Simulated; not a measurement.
# MnSe: spin-wave dispersion

MnSe (space group P4/nmm, No. 129), with a = 3.613 Å and c = 6.246 Å. Magnons computed with PBEsol with a Hubbard term (U − J = 4.0 eV on Mn, a chosen value on which the result depends), from exchange couplings between the atomic moments.

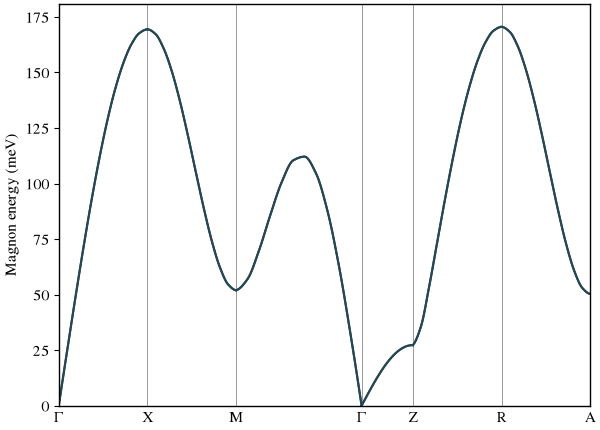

The order computed is antiferromagnetic, with moments of 3.79 μB on Mn. Of the magnetic orders that were compared for this material it has the lowest energy; the real crystal may still order differently. Two branches, one for each magnetic atom of the cell and coinciding, reach up to 170.5 meV, at R. From Γ towards X the energy starts out roughly in proportion to the wavevector, as it should in an antiferromagnet. The calculation knows no magnetic anisotropy, which would open a small gap at Γ.

The structure is taken as given: this run doesn't tell whether it is the form that the compound takes at room conditions.

The run (SCF, exchange couplings and bands, from a saved state, PBEsol+U, spin-polarised, MnSe, 4 atoms, k-mesh 8×8×6, cutoff 420 eV) took 15 min on 2 threads of Arm Neoverse V1, shared host. The earlier runs whose files it reads are not counted.
